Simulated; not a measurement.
A series of runs on GaN (F-43m).

```xyz
2
Lattice="0.0000 2.2535 2.2535 2.2535 0.0000 2.2535 2.2535 2.2535 0.0000" Properties=species:S:1:pos:R:3 pbc="T T T"
Ga    0.0000    0.0000    0.0000
N     3.3803    3.3803    3.3803
```

The cell and positions are those that the Materials Project relaxed with its own functionals (PBE, PBE+U or r2SCAN), kept fixed. This is not the form that GaN usually takes at ambient conditions.

Gaps on one mesh (8×8×8 mesh, 95 empty bands, screening to 150 eV, PAW set soft_1 files) as the start is changed. Program: an electronic-structure code.

```tsv
run	exact-exchange fraction	start gap (eV)	G0W0 gap (eV)
PBE	0	1.718	2.842
PBE with 20 % screened exact exchange	0.2	2.698	3.320
PBE with 60 % screened exact exchange	0.6	4.894	4.198
PBE with 75 % screened exact exchange	0.75	5.779	4.505
PBE with 90 % screened exact exchange	0.9	6.690	4.802
```

Question: Fit the last column against the exact-exchange fraction by a straight line and predict the withheld run, PBE with 10 % screened exact exchange (exact-exchange fraction = 0.1). How good is the prediction?

Least squares: the means are x = 0.49 and y = 3.933 eV; Σ(x − x̄)(y − ȳ) = 1.247 and Σ(x − x̄)² = 0.572, so the slope is 2.18.

G0W0: 2.865 +2.1795 x eV, with an r.m.s. residual of 0.021 eV. It predicts 3.083 eV; the run gave 3.086 eV, a miss of +0.003 eV, 0 % of the range of the series. The miss is well under the scatter of the fit, which is partly luck.

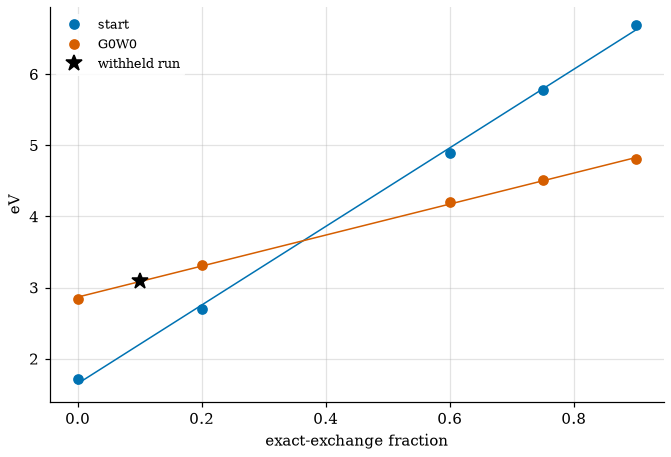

The fit and the withheld run.

The start's gap rises by 5.52 eV per unit and the G0W0 gap by 2.18 eV, 39 % of it: G0W0 removes part of the dependence on its start, not all.

Limits: not at the basis limit; no spin-orbit coupling.

Wall times in the study that this comes from, which may hold more runs than are used here (G0W0, GaN, 2 atoms, k-mesh 8×8×8, cutoff 420 eV, 95 empty bands, screening cutoff 150 eV, contour deformation), all on 1 × NVIDIA H100 80GB HBM3 (shared by up to 3 runs) with 4 threads of AMD EPYC 7R13 (Zen 3), shared host:

| level | runs | wall time |
| --- | --- | --- |
| PBE | 1 | 18 s |
| screened hybrid | 5 | 20 to 28 s each |

[Paths, hosts, dates, memory and timing lines, banners, echoed tables and standing remarks are left out of the program output.]

[Logs are printed without paths, hosts, clocks, repeated set-up lines and the standing remarks that a program may print on its own settings, such as how far it seeks lower states.]

[Runs of the session that timed out or met a known fault of the program may be left out.]

[Cells called generated may have been cut or substituted from an entry of the Crystallography Open Database or the Materials Project.]

[Hosts, paths, dates, database ids (printed as entryN), source tags and the programs' standing remarks are cut or masked in the printed files.]
